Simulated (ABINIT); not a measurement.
# The band structure of GaN

GaN (space group P6₃mc, No. 186); a = 3.190 Å and c = 5.189 Å. The plot shows bands taken from a PBE calculation by ABINIT (a plane-wave cutoff of 1225 eV). Dots are the computed points. Zero is the top of the valence band.

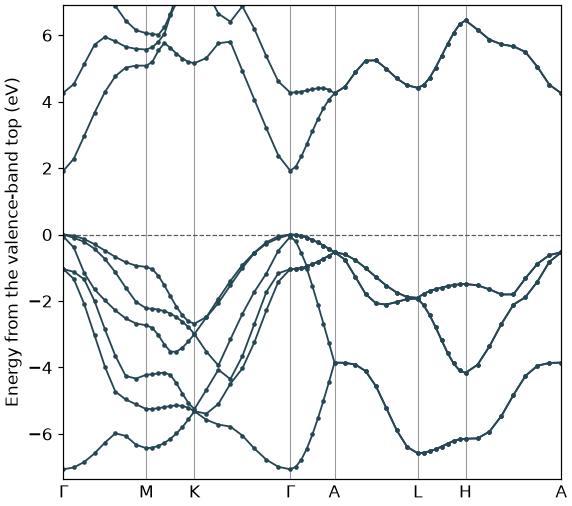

**Where on the path is the highest filled state?** At Γ.

**Where is the bottom of the conduction band?** At Γ.

**Is the gap on this path direct, and how large is it?** Direct, 1.92 eV.

PBE as a rule gives too small a gap, so the measured one is probably larger.

Wall times in the study that this comes from, which may hold more runs than are used here (ABINIT, PBE, GaN, 4 atoms, cutoff 45 Ha), all on 8 MPI ranks of Arm Neoverse N1, shared host:

| run | k-mesh | wall time |
| --- | --- | --- |
| SCF | 6×6×4 | 37 s |
| bands | – | 43 s |

Each time is that of one step. Some steps read the files of earlier runs, which need not all be listed here.
